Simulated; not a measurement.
# Neighbours in NiO, shell by shell

NiO in the trigonal space group R3̄m, with a = 2.923 Å and c = 7.087 Å. This is the relaxed structure, by PBEsol.

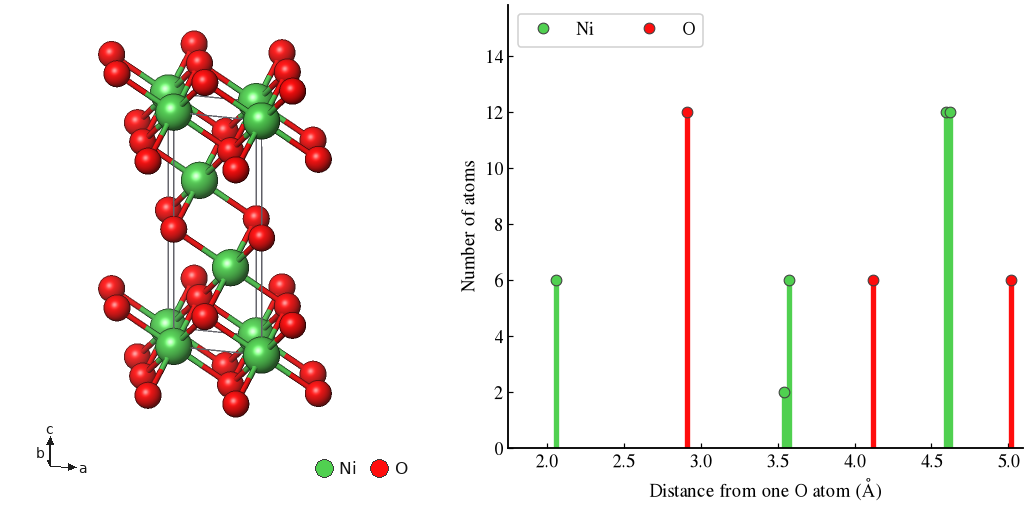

Counting outward from one O, the atoms come in shells: 6 Ni at 2.06 Å, 12 O at 2.91 Å, 2 Ni at 3.54 Å and 6 Ni at 3.58 Å. A pair distribution function has its peaks at these distances, each broadened by the atoms' motion. The nearest other O atoms lie 2.91 Å away, 1.41 times as far as the first shell.

```
distance (Å)  element  atoms
       2.060       Ni      6
       2.913        O     12
       3.544       Ni      2
       3.576       Ni      6
       4.120        O      6
       4.594       Ni     12
       4.619       Ni     12
       5.017        O      6
```

Cost of the run (cell relaxation, PBEsol, spin-polarised, NiO, 4 atoms, k-mesh 12×12×12, cutoff 420 eV): 16 s of wall time on 4 threads of Arm Neoverse V1, shared host.
